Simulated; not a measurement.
## Single-point calculation of Se

- system: Se (3 atoms in the cell)
- method: DFT, PBEsol, PAW with the program's default frozen-core files, scalar-relativistic; levels and slopes on a fine mesh, independent-particle optical spectra, no spin polarisation

The structure derives from an entry of the Crystallography Open Database. It belongs to a series of runs on one base structure; here: PAW files in place of LAPW.

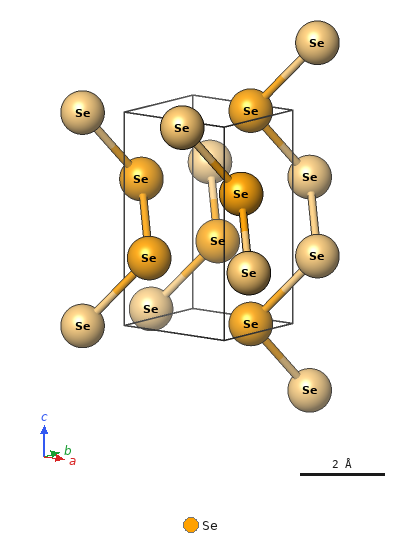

**Figure 1.** The structure as given in the input (ball-and-stick view of the cell of the calculation, seen slightly off an axis; neighbours outside the cell are drawn fainter). An atom can appear more than once, as a periodic image.

## Key numbers

- outcome: converged
- space group (tolerance 0.01 Å): P3₁21 (152)
- electrons treated: 48
- free energy: −16272.6191 eV
- Fermi energy: 8.507 eV
- gap on the k-point mesh: 0.44 eV
- pressure: 0.01 GPa
- largest force (length of the vector): 0.003 eV/Å
- hardware: 2 threads of Arm Neoverse V1, 24 GiB of memory available, shared host
- wall time: 4.1 min (CPU time 8.2 min)
- peak memory: 1.3 GiB

## Input file
```yaml
crystal:
  lattice:
    - [4.03785123119, 0.0, 0.0]
    - [-2.0189256156, 3.49688174292, 0.0]
    - [0.0, 0.0, 5.12272238071]
  atoms:
    - { symbol: Se, position: [0.248706702995, 0.0, 0.333333333333] }
    - { symbol: Se, position: [0.0, 0.248706702995, 0.666666666667] }
    - { symbol: Se, position: [0.751293297005, 0.751293297005, 0.0] }
kpoints:
  mp_grid: { grid: [6, 6, 6] }
scf:
  occupations: { method: fixed }
hamiltonian:
  xc: pbesol
  pseudopotentials: { kind: paw }
output:
  forces: true
  stress: true
  eigenvalues: true
  eigenstates:
    nscf_kmesh: { grid: [10, 10, 8] }
    de_dk: true
    e_range: [-9, 10.72067619508]
  optics:
    e_range: [0, 20]
    de: 0.2
    sigma: 0.15
    bands: { spectra_wanted_up_to: 20 }
    nscf_kmesh: { grid: [10, 10, 8] }
checkpoint:
  write: ck
  write_wavefunctions: false
```

Command:
```bash
dft run input.yaml --threads 2 --pin off --max-ram 6144MiB --backend cpu --events-out ev --progress --plain --runs-dir out
```

## The program's output
```
Engine: dft, aarch64-unknown-linux-gnu
Pseudopotentials: kind: paw
Pseudopotential: Se, paw, valence charge 16, recommended cutoff 420 eV (normal), Se.paw
Functional definition: PBEsol
  exchange = pbesol_x
  correlation = pbesol_c
Crystal: 3 atoms, lattice volume = 72.332 Å³
Basis set: ecut = 420 eV, 1409 PW (Γ), exchange–correlation on 54×54×72 points (8 copies of the dense FFT grid, shifted against one another)
Bands: 29, of which v1, the nominal top of the filled ones, is band 24 counted from 1 (23 counted from 0)
Symmetry: 6 space group operations
Space group: P3121 (ITA 152), of the structure as read, at distance tolerance 4.2e-5 Å
k-points: 34 of 216 (time reversal used)
Non-local potential: Se, projectors of the file, l = 0: 2, l = 1: 2, l = 2: 3, l = 3: 1
PAW form: soft (Blöchl's): semilocal exchange-correlation on the pseudo side does not see the compensation charge
PAW frozen core: Se, regenerated for the run's functional, and the local potential with it (the file was generated under x = pbe(κ = 0.804, μ = 0.2195149727645171), c = pbe(β = 0.06672455060314922))
PAW one-centre angular grid: Se, 590 points (default); XC on 64 Gauss nodes
Initial density: superposition of atomic densities (neutral atoms: chi_scale 0, normalization atom), corrected by the library's trained network
Initial wavefunctions: pseudopotential atomic-orbital guess
Functional: x = pbesol(κ = 0.804, μ = 0.12345679012345678), c = pbesol(β = 0.046)
SCF iter   1: F=—  HF=-16272.619144 eV  |F-HF|=—  |Δ(HF+E_count)|=         —  Δρ=2.79e-3  dr2=4.00e-3  ethr=1.77e-3  ⟨swp⟩=4.6  Hψ=3555  notcnv=0  defer=79
preconditioner: auto → Resta (q_TF=auto, 2.548 Å⁻¹)  ε∞=4.2  [insulator: Δε(μ)=0.434 eV  Ē_g=10.400 eV  n_scr=22 (ndim 8)  ℏωp=18.5 eV  f_vac=0.039  ε∞_Penn≈4.2]
SCF iter   2: F=—  HF=-16272.618736 eV  |F-HF|=—  |Δ(HF+E_count)|=   4.08e-4  Δρ=1.60e-3  dr2=1.38e-3  ethr=8.32e-6  ⟨swp⟩=3.0  Hψ=2143  notcnv=0  defer=101
SCF iter   3: F=—  HF=-16272.619043 eV  |F-HF|=—  |Δ(HF+E_count)|=   3.07e-4  Δρ=3.58e-4  dr2=1.08e-4  ethr=2.87e-6  ⟨swp⟩=2.0  Hψ=1295  notcnv=0  defer=101
SCF iter   4: F=—  HF=-16272.619098 eV  |F-HF|=—  |Δ(HF+E_count)|=   5.55e-5  Δρ=1.23e-4  dr2=1.18e-5  ethr=2.25e-7  ⟨swp⟩=3.0  Hψ=1767  notcnv=0  defer=49
SCF iter   5: F=—  HF=-16272.619104 eV  |F-HF|=—  |Δ(HF+E_count)|=   5.25e-6  Δρ=1.73e-5  dr2=1.85e-7  ethr=2.46e-8  ⟨swp⟩=2.0  Hψ=1258  notcnv=0  defer=34
SCF iter   6: F=—  HF=-16272.619105 eV  |F-HF|=—  |Δ(HF+E_count)|=   1.01e-6  Δρ=4.54e-6  dr2=1.38e-8  ethr=3.86e-10  ⟨swp⟩=2.0  Hψ=1768  notcnv=0  defer=34
SCF iter   7: F=—  HF=-16272.619105 eV  |F-HF|=—  |Δ(HF+E_count)|=   2.29e-9  Δρ=9.88e-7  dr2=6.27e-10  ethr=2.87e-11  ⟨swp⟩=2.0  Hψ=1768  notcnv=0  defer=34
SCF iter   8: F=—  HF=-16272.619105 eV  |F-HF|=—  |Δ(HF+E_count)|=  6.78e-10  Δρ=1.71e-7  dr2=1.94e-11  ethr=1.31e-12  ⟨swp⟩=3.0  Hψ=1768  notcnv=0  defer=34
SCF iter   9: F=-16272.619105 eV  HF=-16272.619105 eV  |F-HF|=3.64e-12  |Δ(HF+E_count)|=  2.18e-11  Δρ=2.70e-8  dr2=6.46e-13  ethr=1.00e-12  ⟨swp⟩=9.6  Hψ=5006  notcnv=0
SCF 1 converged in 9 iterations: F = -16272.619105 eV  dr2 = 6.46e-13
  greatest PAW one-centre occupation: 1.000 electrons in one spin orbital (limit 2), on the Se atom at site 2 (counted from 0), in its partial waves of l = 2
NSCF: frozen V_eff on 94 k-points
Optics k sum: 0 of 94 k-points
Optics k sum: 5 of 94 k-points
Optics k sum: 10 of 94 k-points
Optics k sum: 15 of 94 k-points
Optics k sum: 19 of 94 k-points
Optics k sum: 24 of 94 k-points
Optics k sum: 29 of 94 k-points
Optics k sum: 33 of 94 k-points
Optics k sum: 38 of 94 k-points
Optics k sum: 43 of 94 k-points
Optics k sum: 47 of 94 k-points
Optics k sum: 52 of 94 k-points
Optics k sum: 57 of 94 k-points
Optics k sum: 62 of 94 k-points
Optics k sum: 66 of 94 k-points
Optics k sum: 71 of 94 k-points
Optics k sum: 76 of 94 k-points
Optics k sum: 80 of 94 k-points
Optics k sum: 85 of 94 k-points
Optics k sum: 90 of 94 k-points
Optics k sum: 94 of 94 k-points
Optics k sum: 0 of 94 k-points
Optics k sum: 5 of 94 k-points
Optics k sum: 10 of 94 k-points
Optics k sum: 15 of 94 k-points
Optics k sum: 19 of 94 k-points
Optics k sum: 24 of 94 k-points
Optics k sum: 29 of 94 k-points
Optics k sum: 33 of 94 k-points
Optics k sum: 38 of 94 k-points
Optics k sum: 43 of 94 k-points
Optics k sum: 47 of 94 k-points
Optics k sum: 52 of 94 k-points
Optics k sum: 57 of 94 k-points
Optics k sum: 62 of 94 k-points
Optics k sum: 66 of 94 k-points
Optics k sum: 71 of 94 k-points
Optics k sum: 76 of 94 k-points
Optics k sum: 80 of 94 k-points
Optics k sum: 85 of 94 k-points
Optics k sum: 90 of 94 k-points
Optics k sum: 94 of 94 k-points
NSCF: frozen V_eff on 1 k-points
NSCF: frozen V_eff on 1 k-points
NSCF: frozen V_eff on 94 k-points
output.optics: what the bands over the 61 summed would add to eps1, eps2 and the energy-loss function is held between a lower and an upper bound (6 Lanczos steps). eps1, eps2 and their loss function (loss_summed_bands) are given on every row as the summed bands alone make them. Along an axis, on a row where the two bounds hold the loss function to about 1 % of the greater of itself and 0.5 % of |1/eps|, its cell (loss_completed) is given, with the completed eps1 and eps2 that it is formed of (a cell that is left empty reads nan in the table and null in the record). The two bounds hold it so along every axis on all 101 rows up to 20.000 eV. The run works to bound the rows up to 20.000 eV and no higher ones: a peak of the loss function over that energy may be left empty with no warning. To have the run work for it, set output.optics.bands.spectra_wanted_up_to to a higher energy. perfect_screening_sum, loss_f_sum_n_eff and, beside carriers, perfect_screening_limit are those of loss_summed_bands: over the bounded function the two sums would run over rows that are not all bounded, and lack what the bands left out lay past the top of the energy grid. Bounded is said of the bands left out alone, which are those that the basis at basis.ecutwfc holds: it says nothing of that cutoff, of the k-point mesh, of what the sum inside its cells errs by (eps2_relative_error), of the factors of all_electron_strengths, nor of how far the SCF is converged. The bands left out are taken at the k-points, and what their mean over the points' cells stands off that by is in neither bound: the run's estimate of it, which the test of a row counts in, is 0.01 % of |eps| at the most among the values given; where the mean stood off by over 0.5 % the points' spread read 0.1 to 3 times that
SCF converged after 9 iterations
Free energy (F): -16272.619105 eV
Harris-Foulkes:  -16272.619105 eV  (|F-HF|=3.64e-12)
Internal energy: -16272.619105 eV  (E = F + TS)
E sigma→0 (E₀):  -16272.619105 eV
Fermi energy:    8.506996 eV
--- Per-component energies (eV) ---
  E_band       = -1158.492433
  E_kinetic    = 351.393657
  E_local      = -7145.100143  (includes V_loc(G=0)·N_el)
  E_nonlocal   = -1773.647450
  E_hartree    = 3526.128404
  E_xc         = -308.446784
  E_vxc        = -292.163983  (∫ρ·V_xc dr)
  E_paw        = -5605.717776  (= ΣΔE_a)
  E_vpaw       = 648.770482  (= ΣTr[D̂ρ^β])
  E_aug_tail   = -0.001813  (compensation charges beyond the density's cutoff)
  E_ewald      = -5320.252551
  E_core_change = 3.025351  (= ΣΔE_core)
  E_smearing   = -0.000000  (= −TS)
  E_closure    = -0.000000  (closes the sum)
  Σ components = -16272.619105   (vs F -16272.619105, Δ=0.00e0)
--- Forces (eV/Å), atoms counted from 1 ---
  atom   1  Se     0.00259322     0.00000000     0.00000000
  atom   2  Se    -0.00129661     0.00224579     0.00000000
  atom   3  Se    -0.00129661    -0.00224579     0.00000000
  max |Σ_I F_I| component: 1.43e-17 eV/Å
--- Stress (GPa, compression-positive) ---
        0.026405      -0.000000      -0.000000
       -0.000000       0.026405      -0.000000
       -0.000000      -0.000000      -0.036821
  P = ⅓ Tr σ = 0.0053 GPa (0.053 kbar)
--- Band table (eV; the first three rows and the last of 34) ---
  k-point 0: bands = ["-39.9492", "-39.9492", "-39.9208", "-39.9165", "-39.9165", "-39.8783", "-39.7633", "-39.7593", "-39.7593", "-39.7208", "-39.7208", "-39.7194", "-39.6908", "-39.6735", "-39.6735", "-7.5731", "-3.4721", "-3.4721", "4.8127", "5.0460", "5.0460", "6.6003", "6.6003", "7.9525", "9.9367", "9.9367", "10.5375", "14.7766", "14.7766"]
  k-point 1: bands = ["-39.9567", "-39.9404", "-39.9214", "-39.9197", "-39.9118", "-39.8807", "-39.7632", "-39.7606", "-39.7580", "-39.7213", "-39.7202", "-39.7194", "-39.6898", "-39.6761", "-39.6718", "-7.4463", "-4.6057", "-2.3285", "4.5621", "4.8961", "5.3883", "6.5850", "6.7690", "7.8540", "9.7316", "9.7641", "10.2349", "14.7297", "15.3203"]
  k-point 2: bands = ["-39.9617", "-39.9324", "-39.9232", "-39.9215", "-39.9050", "-39.8873", "-39.7630", "-39.7617", "-39.7571", "-39.7218", "-39.7198", "-39.7194", "-39.6870", "-39.6794", "-39.6709", "-7.0695", "-5.6203", "-1.3800", "4.0496", "5.1171", "5.5112", "6.7735", "6.9910", "7.5621", "9.4189", "9.4977", "9.7068", "14.2593", "15.3991"]
  k-point 33: bands = ["-39.9631", "-39.9262", "-39.9262", "-39.9216", "-39.8963", "-39.8963", "-39.7628", "-39.7628", "-39.7562", "-39.7231", "-39.7189", "-39.7189", "-39.6859", "-39.6859", "-39.6662", "-5.5923", "-5.5923", "-2.8317", "2.4837", "2.9103", "2.9103", "7.3286", "8.5070", "8.5070", "8.9503", "10.6822", "10.6822", "15.5760", "16.9020"]
--- Fermi surface from the table of eigenstates not read: on its mesh, or on one of the eight of every second point, the electrons fill whole bands (an insulator's do; a metal wants a denser output.eigenstates.nscf_kmesh) ---
```

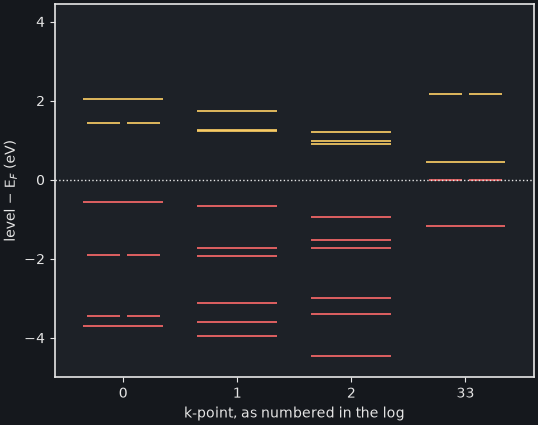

**Figure 2.** Kohn–Sham levels near the Fermi level (dotted) at the few k-points that the log prints; levels within 0.02 eV of each other stand side by side. Among these points the highest filled and lowest empty levels are 0.44 eV apart, which is the gap on the mesh.
